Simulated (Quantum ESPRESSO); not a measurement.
# Sn (I4_1/amd): phonons by level of theory, part 2 of 3

Aim: how far do the phonons of Sn (I4_1/amd) hang on the functional and the potentials?

Quantum ESPRESSO 7.5; DFT LDA, scalar-relativistic, plane waves, PseudoDojo norm-conserving pseudopotentials.

So far. Step 2 (A probe with smearing): No gap opens on this mesh, so smearing is kept; the start stands at -2.9 GPa. Step 4 (Ground state): The cell stands at -0.019 GPa, close enough for phonons.

### 5. Zone-centre response

At q = 0 one unit cell holds all displacements; symmetry groups them into irreducible representations that are solved one by one. With smeared occupations no response to a homogeneous field can be asked.

Contents of ph.in:

```
phonons
&inputph
   prefix = 'x'
   outdir = './tmp'
   fildyn = 'g.dyn'
   tr2_ph = 1.0d-18
   alpha_mix(1) = 0.4
   nmix_ph = 8
/
0.000000000000 0.000000000000 0.000000000000
```

The run is started by

```
$ OMP_NUM_THREADS=1 mpirun -n 4 ph.x -nk 4 -in ph.in > ph.out
```

Log:

```text
[banners, grids, parts of the stress and lines that vanish by symmetry left out]
[banner, memory and clock lines left out]
Program PHONON v.7.5

     ./tmp/x.save/

     IMPORTANT: XC functional enforced from input :
     Exchange-correlation= PW
                           (   1   4   0   0   0   0   0)
     Any further DFT definition will be discarded
     Please, verify this is what you really want

     G-vector sticks info

     Reading collected, re-writing distributed wavefunctions in ./tmp/

     Number and degeneracy of irreps per q-point
       N         xq(1)         xq(2)         xq(3)   N irreps
       1   0.000000000   0.000000000   0.000000000       4
        1   2   1   2

     Calculation of q =    0.0000000   0.0000000   0.0000000

     phonons

     bravais-lattice index     =            0
     lattice parameter (alat)  =       8.2688  a.u.
     unit-cell volume          =     353.3861 (a.u.)^3
     number of atoms/cell      =            2
     number of atomic types    =            1
     kinetic-energy cut-off    =      72.0000  Ry
     charge density cut-off    =     288.0000  Ry
     convergence threshold     =      1.0E-18
     beta                      =       0.4000
     number of iterations used =            8
     Exchange-correlation= PW
                           (   1   4   0   0   0   0   0)

     celldm(1)=    8.26880  celldm(2)=    0.00000  celldm(3)=    0.00000
     celldm(4)=    0.00000  celldm(5)=    0.00000  celldm(6)=    0.00000

     crystal axes: (cart. coord. in units of alat)
               a(1) = ( -0.6601  0.6601  0.3587 )
               a(2) = (  0.6601 -0.6601  0.3587 )
               a(3) = (  0.6601  0.6601 -0.3587 )

     reciprocal axes: (cart. coord. in units 2 pi/alat)
               b(1) = ( -0.0000  0.7575  1.3940 )
               b(2) = (  0.7575 -0.0000  1.3940 )
               b(3) = (  0.7575  0.7575  0.0000 )

     Atoms inside the unit cell:

     Cartesian axes

     site n.  atom      mass           positions (alat units)
        1  Sn    118.7100   tau(    1) = (    0.00000    0.66006    0.17934  )
        2  Sn    118.7100   tau(    2) = (    0.00000    0.00000    0.00000  )

     Computing dynamical matrix for
                    q = (   0.0000000   0.0000000   0.0000000 )

     17 Sym.Ops. (with q -> -q+G )

     G cutoff =  498.7903  (  29217 G-vectors)     FFT grid: ( 48, 48, 48)

     number of k points=   244  Marzari-Vanderbilt smearing, width (Ry)=  0.0200

     PseudoPot. # 1 for Sn read from file:
     ./pseudo/Sn.upf
     Pseudo is Norm-conserving + core correction, Zval = 14.0
     Using radial grid of 1608 points,  6 beta functions with:
                l(1) =   0
                l(2) =   0
                l(3) =   1
                l(4) =   1
                l(5) =   2
                l(6) =   2

     Mode symmetry, D_4h(4/mmm) point group:

     Atomic displacements:
     There are    4 irreducible representations

     Representation     1      1 modes -  To be done

     Representation     2      2 modes -  To be done

     Representation     3      1 modes -  To be done

     Representation     4      2 modes -  To be done

     Alpha used in Ewald sum =   2.7000

     Representation #   1 mode #   1

     Self-consistent Calculation
      iter #   1   av.it.:   9.0
      thresh= 1.000E-02 alpha_mix =  0.400 |ddv_scf|^2 =  1.001E-05
      iter #   2   av.it.:  12.6
      thresh= 3.163E-04 alpha_mix =  0.400 |ddv_scf|^2 =  2.349E-07
      iter #   3   av.it.:  12.8
      thresh= 4.847E-05 alpha_mix =  0.400 |ddv_scf|^2 =  8.728E-09
      iter #   4   av.it.:  12.3
      thresh= 9.342E-06 alpha_mix =  0.400 |ddv_scf|^2 =  1.143E-10
      iter #   5   av.it.:  12.0
      thresh= 1.069E-06 alpha_mix =  0.400 |ddv_scf|^2 =  6.327E-12
      iter #   6   av.it.:  12.5
      thresh= 2.515E-07 alpha_mix =  0.400 |ddv_scf|^2 =  7.488E-14
      iter #   7   av.it.:  13.4
      thresh= 2.737E-08 alpha_mix =  0.400 |ddv_scf|^2 =  3.352E-15
      iter #   8   av.it.:  12.5
      thresh= 5.790E-09 alpha_mix =  0.400 |ddv_scf|^2 =  8.901E-17
      iter #   9   av.it.:  12.7
      thresh= 9.435E-10 alpha_mix =  0.400 |ddv_scf|^2 =  2.991E-18
      iter #  10   av.it.:  13.5
      thresh= 1.729E-10 alpha_mix =  0.400 |ddv_scf|^2 =  7.835E-21

     End of self-consistent calculation

     Convergence has been achieved

     Representation #   2 modes #   2   3

     Self-consistent Calculation
      iter #   1   av.it.:   9.5
      thresh= 1.000E-02 alpha_mix =  0.400 |ddv_scf|^2 =  1.228E-05
      iter #   2   av.it.:  13.9
      thresh= 3.505E-04 alpha_mix =  0.400 |ddv_scf|^2 =  1.187E-07
      iter #   3   av.it.:  13.7
      thresh= 3.446E-05 alpha_mix =  0.400 |ddv_scf|^2 =  4.155E-09
      iter #   4   av.it.:  13.7
      thresh= 6.446E-06 alpha_mix =  0.400 |ddv_scf|^2 =  1.449E-11
[...]
End of self-consistent calculation

     Convergence has been achieved

     Representation #   3 mode #   4

     Self-consistent Calculation
[...]
End of self-consistent calculation

     Convergence has been achieved

     Representation #   4 modes #   5   6

     Self-consistent Calculation
[...]
iter #   3   av.it.:  14.0
      thresh= 2.416E-05 alpha_mix =  0.400 |ddv_scf|^2 =  2.208E-09
      iter #   4   av.it.:  13.4
      thresh= 4.699E-06 alpha_mix =  0.400 |ddv_scf|^2 =  3.303E-11
      iter #   5   av.it.:  13.2
      thresh= 5.747E-07 alpha_mix =  0.400 |ddv_scf|^2 =  1.264E-12
      iter #   6   av.it.:  13.5
      thresh= 1.124E-07 alpha_mix =  0.400 |ddv_scf|^2 =  2.900E-14
      iter #   7   av.it.:  14.6
      thresh= 1.703E-08 alpha_mix =  0.400 |ddv_scf|^2 =  1.488E-16
      iter #   8   av.it.:  13.7
      thresh= 1.220E-09 alpha_mix =  0.400 |ddv_scf|^2 =  2.790E-17
      iter #   9   av.it.:  14.6
      thresh= 5.282E-10 alpha_mix =  0.400 |ddv_scf|^2 =  5.484E-19

     End of self-consistent calculation

     Convergence has been achieved

     Number of q in the star =    1
     List of q in the star:
          1   0.000000000   0.000000000   0.000000000

     Diagonalizing the dynamical matrix

     q = (    0.000000000   0.000000000   0.000000000 )

 **************************************************************************
     freq (    1) =       0.055008 [THz] =       1.834871 [cm-1]
     freq (    2) =       0.063267 [THz] =       2.110354 [cm-1]
     freq (    3) =       0.063267 [THz] =       2.110354 [cm-1]
     freq (    4) =       1.340672 [THz] =      44.720013 [cm-1]
     freq (    5) =       4.017782 [THz] =     134.018771 [cm-1]
     freq (    6) =       4.017782 [THz] =     134.018771 [cm-1]
 **************************************************************************

     Mode symmetry, D_4h(4/mmm) point group:

     freq (   1-   1) =          1.8  [cm-1]   --> A_2u X_4' M_4'  I
     freq (   2-   3) =          2.1  [cm-1]   --> E_u  X_5' M_5'  I
     freq (   4-   4) =         44.7  [cm-1]   --> B_1g X_2  M_2   R
     freq (   5-   6) =        134.0  [cm-1]   --> E_g  X_5  M_5   R
```

Wall time 26 min (4 MPI ranks of Arm Neoverse V1, shared host); 1.8 h of CPU time.

This step gave:

- largest acoustic frequency at the zone centre before the sum rule: 2.11 cm⁻¹
- highest optical zone-centre mode (no LO-TO term): 134.0 cm⁻¹
- lowest optical zone-centre mode: 44.72 cm⁻¹

The acoustic modes at Γ come out as far as 2.1 cm⁻¹ from zero, where they should vanish, a small numerical error.

### 6. Modes with the sum rule

A rigid shift of the crystal must cost nothing, but grids and finite bases break this; the acoustic sum rule is imposed before the matrix is diagonalised again.

Contents of dynmat.in:

```
&input
   fildyn = 'g.dyn'
   asr = 'crystal'
   fileig = 'dynmat.eig'
/
```

The run is started by

```
$ dynmat.x -in dynmat.in > dynmat.out
```

Log:

```text
[banner, memory and clock lines left out]
Program DYNMAT v.7.5

     Reading Dynamical Matrix from file g.dyn
     ...Force constants read
     ...epsilon and Z* not read (not found on file)
     Acoustic Sum Rule: || Z*(ASR) - Z*(orig)|| =    0.000000E+00
     Acoustic Sum Rule: ||dyn(ASR) - dyn(orig)||=    6.416122E-05
     A direction for q was not specified:TO-LO splitting will be absent

     Polarizability (A^3 units)
     multiply by 1.000000 for Clausius-Mossotti correction
         0.000000    0.000000    0.000000
         0.000000    0.000000    0.000000
         0.000000    0.000000    0.000000

     IR activities are in (D/A)^2/amu units

# mode   [cm-1]    [THz]      IR
    1     -0.00   -0.0000    0.0000
    2     -0.00   -0.0000    0.0000
    3      0.00    0.0000    0.0000
    4     44.72    1.3407    0.0000
    5    134.02    4.0178    0.0000
    6    134.02    4.0178    0.0000
```

The job ended after 0.45 s (1 thread).

Unit eigenvectors of the mass-weighted matrix after the sum rule; no LO-TO term. Modes at Γ:

```csv
mode,frequency (cm⁻¹),symmetry
1,0.0,acoustic
2,0.0,acoustic
3,0.0,acoustic
4,44.7,B1g
5,134.0,Eg
6,134.0,Eg
```

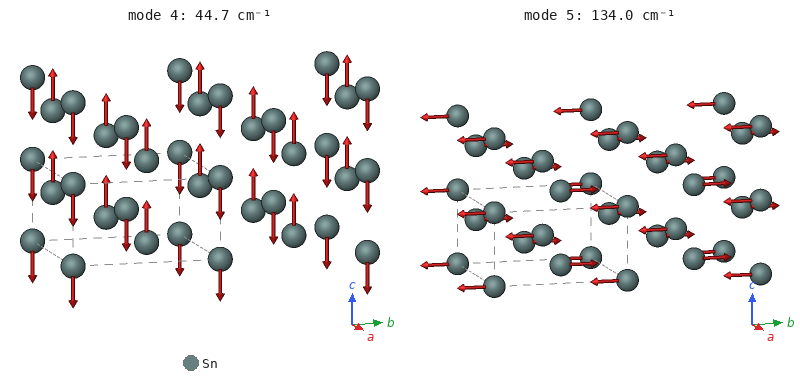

Displacement patterns of modes 4 and 5 at Γ; arrows are exaggerated. 1×2×2 conventional cells are drawn. Some periodic images of atoms are drawn too.

The rule moves no optical mode by more than 0.1 cm⁻¹.

### 7. Relaxing the cell and atoms, PBE, PseudoDojo NC

Each level has its own equilibrium cell, and frequencies belong to that cell.

The potential files change with the level, under the same file names as before.

This step: DFT PBE, scalar-relativistic, plane waves, PseudoDojo norm-conserving pseudopotentials (Quantum ESPRESSO 7.5).

Contents of relax.in:

```
&control
   calculation = 'vc-relax'
   prefix = 'x'
   outdir = './tmp'
   pseudo_dir = './pseudo'
   tprnfor = .true.
   tstress = .true.
   forc_conv_thr = 2.0d-05
   etot_conv_thr = 1.0d-07
   nstep = 40
/
&system
   ibrav = 0
   nat = 2
   ntyp = 1
   ecutwfc = 86
   occupations = 'smearing'
   smearing = 'mv'
   degauss = 0.02
/
&electrons
   conv_thr = 1.0d-11
   mixing_beta = 0.7
   electron_maxstep = 100
/
&ions
/
&cell
   press_conv_thr = 0.2
/
ATOMIC_SPECIES
 Sn    118.7100  Sn.upf
CELL_PARAMETERS angstrom
    -2.888193729    2.888193729    1.569423800
     2.888193729   -2.888193729    1.569423800
     2.888193729    2.888193729   -1.569423800
ATOMIC_POSITIONS crystal
 Sn     0.750000000   0.250000000   0.500000000
 Sn     0.000000000   0.000000000   0.000000000
K_POINTS automatic
 14 14 14 0 0 0
```

The run is started by

```
$ OMP_NUM_THREADS=1 mpirun -n 4 pw.x -nk 4 -in relax.in > relax.out
```

Log:

```text
[banners, grids, parts of the stress and lines that vanish by symmetry left out]
[banner, memory and clock lines left out]
Program PWSCF v.7.5

[...]
kinetic-energy cutoff     =      86.0000  Ry
     charge density cutoff     =     344.0000  Ry
     scf convergence threshold =      1.0E-11
[...]
energy convergence thresh.=      1.0E-07
     force convergence thresh. =      2.0E-05
     press convergence thresh. =      2.0E-01
     Exchange-correlation= PBE
                           (   1   4   3   4   0   0   0)
[...]
16 Sym. Ops., with inversion, found ( 8 have fractional translation)
[...]
number of k points=   244  Marzari-Vanderbilt smearing, width (Ry)=  0.0200
[...]
End of self-consistent calculation
[...]
the Fermi energy is    11.6039 ev
!    total energy              =    -315.22051208 Ry
[...]
(   1   4   3   4   0   0   0)
[...]
16 Sym. Ops., with inversion, found ( 8 have fractional translation)
[...]
number of k points=   244  Marzari-Vanderbilt smearing, width (Ry)=  0.0200
[...]
c_bands:  1 eigenvalues not converged
     c_bands:  1 eigenvalues not converged
     c_bands:  1 eigenvalues not converged
     c_bands:  1 eigenvalues not converged
[...]
End of self-consistent calculation
[...]
the Fermi energy is    10.3328 ev
!    total energy              =    -315.22511897 Ry
[...]
convergence has been achieved in  10 iterations
[...]
atom    1 type  1   force =     0.00000000    0.00000000   -0.00000000
     atom    2 type  1   force =     0.00000000    0.00000000    0.00000000
     Total force =     0.000000     Total SCF correction =     0.000000
[...]
total   stress  (Ry/bohr**3)                   (kbar)     P=       -0.02
[...]
XML data file, charge density, pseudopotentials, collected wavefunctions
```

Elapsed: 14 min, on 4 MPI ranks; 56 min of CPU time.

Relaxation path:

```csv
step,energy less that of the first step (eV),largest force (eV/Å),pressure (GPa),volume (Å³)
1,0.0000,0.0000,4.81,52.37
2,-0.0322,0.0000,3.19,53.66
3,-0.0538,0.0000,1.62,55.11
4,-0.0624,0.0000,0.16,56.69
5,-0.0625,0.0000,0.01,56.86
6,-0.0625,0.0000,0.00,56.87
7,-0.0625,0.0000,-0.01,56.88
8,-0.0625,0.0000,-0.01,56.89
9,-0.0625,0.0000,-0.01,56.88
10,-0.0627,0.0000,0.00,56.88
```

```csv
"conventional cell, symmetrised",before,after,change
a (Å),5.776,5.941,+2.8 %
b (Å),5.776,5.941,+2.8 %
c (Å),3.139,3.223,+2.7 %
volume (Å³/atom),26.18,28.44,+8.6 %
```

Final coordinates:

```
CELL_PARAMETERS angstrom
-2.97042 2.97042 1.61171
2.97042 -2.97042 1.61171
2.97042 2.97042 -1.61171
ATOMIC_POSITIONS crystal
Sn 0.75000 0.25000 0.50000
Sn 0.00000 0.00000 0.00000
```

Numbers from this step:

```yaml
volume_per_atom: 28.44 Å³
pressure: -0.002667 GPa
```

The volume changes by +8.6 % from the cell with which this run began.

### 8. Ground state, PBE, PseudoDojo NC

Contents of scf.in:

```
&control
   calculation = 'scf'
   prefix = 'x'
   outdir = './tmp'
   pseudo_dir = './pseudo'
   tprnfor = .true.
   tstress = .true.
/
&system
   ibrav = 0
   nat = 2
   ntyp = 1
   ecutwfc = 72.0
   occupations = 'smearing'
   smearing = 'mv'
   degauss = 0.02
/
&electrons
   conv_thr = 1.0d-12
   mixing_beta = 0.7
   electron_maxstep = 100
/
ATOMIC_SPECIES
 Sn    118.7100  Sn.upf
CELL_PARAMETERS angstrom
    -2.970421316    2.970421316    1.611708768
     2.970421316   -2.970421316    1.611708768
     2.970421316    2.970421316   -1.611708768
ATOMIC_POSITIONS crystal
 Sn     0.750000000   0.250000000   0.500000000
 Sn     0.000000000   0.000000000   0.000000000
K_POINTS automatic
 14 14 14 0 0 0
```

The run is started by

```
$ OMP_NUM_THREADS=1 mpirun -n 4 pw.x -nk 4 -in scf.in > scf.out
```

Log:

```text
[banners, grids, parts of the stress and lines that vanish by symmetry left out]
[banner, memory and clock lines left out]
Program PWSCF v.7.5

[...]
kinetic-energy cutoff     =      72.0000  Ry
     charge density cutoff     =     288.0000  Ry
     scf convergence threshold =      1.0E-12
[...]
Exchange-correlation= PBE
                           (   1   4   3   4   0   0   0)
[...]
16 Sym. Ops., with inversion, found ( 8 have fractional translation)
[...]
number of k points=   244  Marzari-Vanderbilt smearing, width (Ry)=  0.0200
[...]
End of self-consistent calculation
[...]
the Fermi energy is    10.3328 ev
!    total energy              =    -315.22507588 Ry
[...]
convergence has been achieved in   8 iterations
[...]
atom    1 type  1   force =    -0.00000000    0.00000000    0.00000000
     atom    2 type  1   force =     0.00000000   -0.00000000   -0.00000000
     Total force =     0.000000     Total SCF correction =     0.000000
[...]
total   stress  (Ry/bohr**3)                   (kbar)     P=       -0.17
[...]
XML data file, charge density, pseudopotentials, collected wavefunctions
```

Wall time 82 s (4 MPI ranks); 5.4 min of CPU time.

This step gave:

| Quantity | Value |
| --- | --- |
| pressure | -0.01700 GPa |

### 9. Zone-centre response, PBE, PseudoDojo NC

It starts from a fresh copy of the ground state of step 8.

ph.in is that of step 5.

The run is started by

```
$ OMP_NUM_THREADS=1 mpirun -n 4 ph.x -nk 4 -in ph.in > ph.out
```

Log:

```text
[banners, grids, parts of the stress and lines that vanish by symmetry left out]
[banner, memory and clock lines left out]
Program PHONON v.7.5

[...]
Exchange-correlation= PBE
                           (   1   4   3   4   0   0   0)
[...]
kinetic-energy cut-off    =      72.0000  Ry
     charge density cut-off    =     288.0000  Ry
     convergence threshold     =      1.0E-18
[...]
Exchange-correlation= PBE
                           (   1   4   3   4   0   0   0)
[...]
q = (   0.0000000   0.0000000   0.0000000 )
     17 Sym.Ops. (with q -> -q+G )
     G cutoff =  527.3945  (  31649 G-vectors)     FFT grid: ( 48, 48, 48)
     number of k points=   244  Marzari-Vanderbilt smearing, width (Ry)=  0.0200
[...]
Mode symmetry, D_4h(4/mmm) point group:
[...]
Representation #   1 mode #   1
[...]
End of self-consistent calculation
     Convergence has been achieved
     Representation #   2 modes #   2   3
[...]
End of self-consistent calculation
     Convergence has been achieved
     Representation #   3 mode #   4
[...]
End of self-consistent calculation
     Convergence has been achieved
     Representation #   4 modes #   5   6
[...]
End of self-consistent calculation
     Convergence has been achieved
[...]
q = (    0.000000000   0.000000000   0.000000000 )
[...]
freq (    1) =      -0.074385 [THz] =      -2.481224 [cm-1]
     freq (    2) =      -0.074385 [THz] =      -2.481224 [cm-1]
     freq (    3) =      -0.069884 [THz] =      -2.331073 [cm-1]
     freq (    4) =       1.238498 [THz] =      41.311850 [cm-1]
     freq (    5) =       3.598427 [THz] =     120.030610 [cm-1]
     freq (    6) =       3.598427 [THz] =     120.030610 [cm-1]
[...]
Mode symmetry, D_4h(4/mmm) point group:
     freq (   1-   2) =         -2.5  [cm-1]   --> E_u  X_5' M_5'  I
     freq (   3-   3) =         -2.3  [cm-1]   --> A_2u X_4' M_4'  I
     freq (   4-   4) =         41.3  [cm-1]   --> B_1g X_2  M_2   R
     freq (   5-   6) =        120.0  [cm-1]   --> E_g  X_5  M_5   R
```

Wall time 31 min (4 MPI ranks).

Numbers from this step:

- largest acoustic frequency at the zone centre before the sum rule: -2.48 cm⁻¹
- highest optical zone-centre mode (no LO-TO term): 120.0 cm⁻¹
- lowest optical zone-centre mode: 41.31 cm⁻¹

The acoustic modes at Γ come out as far as 2.5 cm⁻¹ from zero, where they should vanish, a small numerical error.

### 10. Modes with the sum rule, PBE, PseudoDojo NC

dynmat.in is that of step 6.

The run is started by

```
$ dynmat.x -in dynmat.in > dynmat.out
```

Log:

```text
[banner, memory and clock lines left out]
Program DYNMAT v.7.5

     Reading Dynamical Matrix from file g.dyn
     ...Force constants read
     ...epsilon and Z* not read (not found on file)
     Acoustic Sum Rule: || Z*(ASR) - Z*(orig)|| =    0.000000E+00
     Acoustic Sum Rule: ||dyn(ASR) - dyn(orig)||=    9.221042E-05
     A direction for q was not specified:TO-LO splitting will be absent

     Polarizability (A^3 units)
     multiply by 1.000000 for Clausius-Mossotti correction
         0.000000    0.000000    0.000000
         0.000000    0.000000    0.000000
         0.000000    0.000000    0.000000

     IR activities are in (D/A)^2/amu units

# mode   [cm-1]    [THz]      IR
    1     -0.00   -0.0000    0.0000
    2      0.00    0.0000    0.0000
    3      0.00    0.0000    0.0000
    4     41.31    1.2385    0.0000
    5    120.03    3.5984    0.0000
    6    120.03    3.5984    0.0000
```

Wall time 0.46 s (1 thread).

Unit eigenvectors of the mass-weighted matrix after the sum rule; no LO-TO term. Modes at Γ:

```csv
mode,frequency (cm⁻¹),symmetry
1,0.0,acoustic
2,0.0,acoustic
3,0.0,acoustic
4,41.3,B1g
5,120.0,Eg
6,120.0,Eg
```

With PBE and PseudoDojo NC the highest optical mode lies at 120 cm⁻¹, -10.4 % from the first level, in a cell 8.6 % larger.

[end of part 2 of 3]

[Host names and launcher messages were left out of these logs when they were recorded.]

[Logs are printed without paths, hosts, clocks, repeated set-up lines and the standing remarks that a program may print on its own settings, such as how far it seeks lower states.]

[Hosts, paths, dates, database ids (printed as entryN), source tags and the programs' standing remarks are cut or masked in the printed files.]
